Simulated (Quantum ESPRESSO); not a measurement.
# Collinear magnetic orders of ErTe with Quantum ESPRESSO, part 2 of 2

Aim: find out which collinear order of ErTe costs least.

Quantum ESPRESSO 7.5; PBE with U = 6 eV on Er f (atomic projectors); plane waves with SSSP 1.3 efficiency PBE potentials, no spin-orbit coupling.

So far, absolute magnetization (μB): step 2 (start 1: ferro +) 2.36.

### Step 4. Start 3: antiferro q=(0,1/2,1/2) +−

The cell is doubled to 4 atoms to hold this order.

Input file pw.in:

```
&CONTROL
  calculation = 'scf'
  prefix = 'pwscf'
  outdir = './tmp'
  pseudo_dir = './pseudo'
  disk_io = 'nowf'
/
&SYSTEM
  ibrav = 0
  nat = 4
  ntyp = 3
  ecutwfc = 50
  ecutrho = 400
  nbnd = 37
  occupations = 'smearing'
  smearing = 'fd'
  degauss = 0.00734986
  nspin = 2
  starting_magnetization(1) = 0.1364
  starting_magnetization(2) = -0.1364
  starting_magnetization(3) = 0
/
&ELECTRONS
  conv_thr = 8d-09
  electron_maxstep = 150
  mixing_beta = 0.3
/
ATOMIC_SPECIES
Er1   167.2590 Er.paw.z_22.atompaw.wentzcovitch.v1.2.upf
Er2   167.2590 Er.paw.z_22.atompaw.wentzcovitch.v1.2.upf
Te    127.6000 Te_pbe_v1.uspp.F.UPF
CELL_PARAMETERS angstrom
   0.0000000000    3.0315000000    3.0315000000
   6.0630000000    0.0000000000    6.0630000000
   6.0630000000    3.0315000000    3.0315000000
ATOMIC_POSITIONS crystal
Er1     0.0000000000    0.0000000000    0.0000000000
Er2     0.0000000000    0.5000000000    0.0000000000
Te      0.5000000000    0.0000000000    0.5000000000
Te      0.5000000000    0.5000000000    0.5000000000
K_POINTS automatic
6 3 6 0 0 0
HUBBARD {atomic}
U Er1-4f 6.0000
U Er2-4f 6.0000
```

Command:

```bash
> OMP_NUM_THREADS=1 mpirun -n 2 pw.x -nk 2 -in pw.in > pw.out
```

Log:

```text
     [... lines left out ...]
Program PWSCF v.7.5 starts
     [... lines left out ...]
     number of atoms/cell      =            4
     [... lines left out ...]
     number of electrons       =        56.00
     number of Kohn-Sham states=           37
     kinetic-energy cutoff     =      50.0000  Ry
     charge density cutoff     =     400.0000  Ry
     scf convergence threshold =      8.0E-09
     [... lines left out ...]
     16 Sym. Ops., with inversion, found
     [... lines left out ...]
     number of k points=    20  Fermi-Dirac smearing, width (Ry)=  0.0073
     [... lines left out ...]
     iteration # 65     ecut=    50.00 Ry     beta= 0.30
     [... lines left out ...]
     Magnetic moment per site  (integrated on atomic sphere of radius R)
     atom   1 (R=0.292)  charge= 19.8910  magn=  2.6547
     atom   2 (R=0.292)  charge= 19.8653  magn= -2.7324
     atom   3 (R=0.292)  charge=  4.1916  magn=  0.0083
     atom   4 (R=0.292)  charge=  4.1938  magn= -0.0047
     [... lines left out ...]
     Tr[ns(  1)] (up, down, total) =   7.01016  4.38660 11.39676
     [... lines left out ...]
     Tr[ns(  2)] (up, down, total) =   4.31336  7.01228 11.32564
     [... lines left out ...]
     the Fermi energy is    12.5730 ev
!    total energy              =   -1824.99052232 Ry
     estimated scf accuracy    <          2.9E-09 Ry
     smearing contrib. (-TS)   =      -0.01557311 Ry
     [... lines left out ...]
     total magnetization       =    -0.07 Bohr mag/cell
     absolute magnetization    =     5.46 Bohr mag/cell
     convergence has been achieved in  65 iterations
```

Elapsed: 13 min, on 2 MPI ranks of Arm Neoverse V2, shared host; peak memory 1.3 GiB.

Spin moment in the atom's sphere by atom:

```tsv
atom	spin moment in the atom's sphere (μB)
Er1	2.65
Er2	-2.73
Te3	0.01
Te4	0.00
```

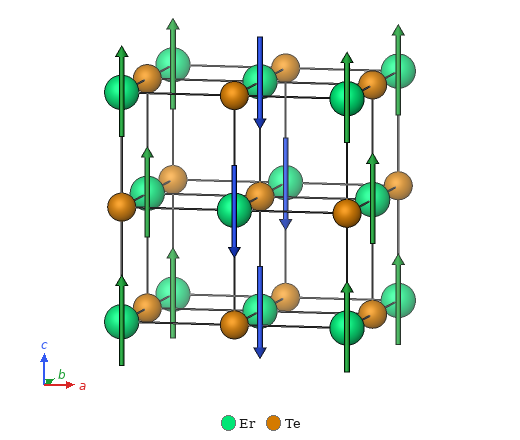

Spin moment in the atom's sphere as arrows, the longest 2.73 μB. Up and down stand for the sign. Arrows give size and sign along the axis of quantisation, drawn up and down the page. The two directions have two colours. Some periodic images of atoms are drawn too.

This step gave:

| Item | Value |
| --- | --- |
| smearing term TS | 0.2119 eV |
| magnetization | -0.069 μB |
| absolute magnetization | 5.463 μB |
| final state | antiferromagnetic |

### Step 5. Run 4 (no spin polarisation)

Input file pw.in:

```
&CONTROL
  calculation = 'scf'
  prefix = 'pwscf'
  outdir = './tmp'
  pseudo_dir = './pseudo'
  disk_io = 'nowf'
/
&SYSTEM
  ibrav = 0
  nat = 2
  ntyp = 2
  ecutwfc = 50
  ecutrho = 400
  nbnd = 21
  occupations = 'smearing'
  smearing = 'fd'
  degauss = 0.00734986
/
&ELECTRONS
  conv_thr = 4d-09
  electron_maxstep = 150
  mixing_beta = 0.3
/
ATOMIC_SPECIES
Er    167.2590 Er.paw.z_22.atompaw.wentzcovitch.v1.2.upf
Te    127.6000 Te_pbe_v1.uspp.F.UPF
CELL_PARAMETERS angstrom
   0.0000000000    3.0315000000    3.0315000000
   3.0315000000    0.0000000000    3.0315000000
   3.0315000000    3.0315000000    0.0000000000
ATOMIC_POSITIONS crystal
Er      0.0000000000    0.0000000000    0.0000000000
Te      0.5000000000    0.5000000000    0.5000000000
K_POINTS automatic
6 6 6 0 0 0
HUBBARD {atomic}
U Er-4f 6.0000
```

Log:

```text
     [... lines left out ...]
Program PWSCF v.7.5 starts
     [... lines left out ...]
     number of atoms/cell      =            2
     [... lines left out ...]
     number of electrons       =        28.00
     number of Kohn-Sham states=           21
     kinetic-energy cutoff     =      50.0000  Ry
     charge density cutoff     =     400.0000  Ry
     scf convergence threshold =      4.0E-09
     [... lines left out ...]
     48 Sym. Ops., with inversion, found
     [... lines left out ...]
     number of k points=    16  Fermi-Dirac smearing, width (Ry)=  0.0073
     [... lines left out ...]
     iteration # 22     ecut=    50.00 Ry     beta= 0.30
     [... lines left out ...]
     Tr[ns(  1)] =  11.94144
     [... lines left out ...]
     the Fermi energy is    11.1649 ev
!    total energy              =    -912.15896633 Ry
     estimated scf accuracy    <          4.3E-10 Ry
     smearing contrib. (-TS)   =      -0.03431696 Ry
     [... lines left out ...]
     convergence has been achieved in  22 iterations
```

Elapsed: 38 s, on 2 MPI ranks; peak memory 0.61 GiB.

This step gave:

* smearing term TS: 0.4669 eV
* final state: non-magnetic (no spin polarisation)

### Step 6. The states side by side

An order is kept where moments of 0.15 μB or more survive with the typed signs; meshes match where a doubled cell samples the same k points as the first cell.

Orders:

```tsv
start	final state	typed order kept	energy over the lowest (meV a seeded atom)	largest site moment (μB)	net moment (μB a cell of the first run)	mesh matched	CPU time (s)
ferro +	ferromagnetic	yes	2787	2.264	2.189	yes	145.6
antiferro q=(0,1/2,1/2) +-	antiferromagnetic	yes	0	2.732	0.03437	yes	1562
no spin polarisation	non-magnetic	-	4576	0	0	yes	74.82
```

### Step 7. Fillings of the first corrected shells

```tsv
start	type	spin	occupation numbers
ferro +	Er	up	0.999 0.999 0.999 1.000 1.000 1.000 1.000
ferro +	Er	down	0.611 0.611 0.611 0.636 0.636 0.636 0.997
antiferro q=(0,1/2,1/2) +-	Er1	up	1.001 1.001 1.001 1.002 1.002 1.002 1.002
antiferro q=(0,1/2,1/2) +-	Er1	down	0.004 0.192 0.192 0.999 0.999 0.999 1.000
antiferro q=(0,1/2,1/2) +-	Er2	up	0.104 0.104 0.104 1.000 1.001 1.001 1.001
antiferro q=(0,1/2,1/2) +-	Er2	down	1.002 1.002 1.002 1.002 1.002 1.002 1.002
```

### Step 8. What came out

* moments, largest by run: 2.26, 2.73, 0 μB
* spread of the energies of the runs with moments: 2787 meV a seeded atom

Under a U these runs seem to end in unlike orbital states: the fillings of their corrected shells differ, or their energies lie too far apart for exchange alone. The differences are then no exchange energies, and the ranking says little of the magnetic order. Seeding all runs from one set of occupation matrices is the usual remedy. Open 4f shells have many stationary orbital fillings, so the state need not be the lowest, and spin-only moments miss the orbital part. Energies are free energies at an electronic temperature of 1160 K, which lowers moments and differences where the moments are itinerant.

[Logs and program files are shortened in this print: banners, set-up blocks, solver, clock and traceback lines can be left out without a mark of their own.]

[Logs are printed without paths, hosts, clocks, repeated set-up lines and the standing remarks that a program may print on its own settings, such as how far it seeks lower states.]

[Hosts, paths, dates, database ids (printed as entryN), source tags and the programs' standing remarks are cut or masked in the printed files.]

[Where a cell is said to come from a database of computed structures, the database is the Materials Project.]
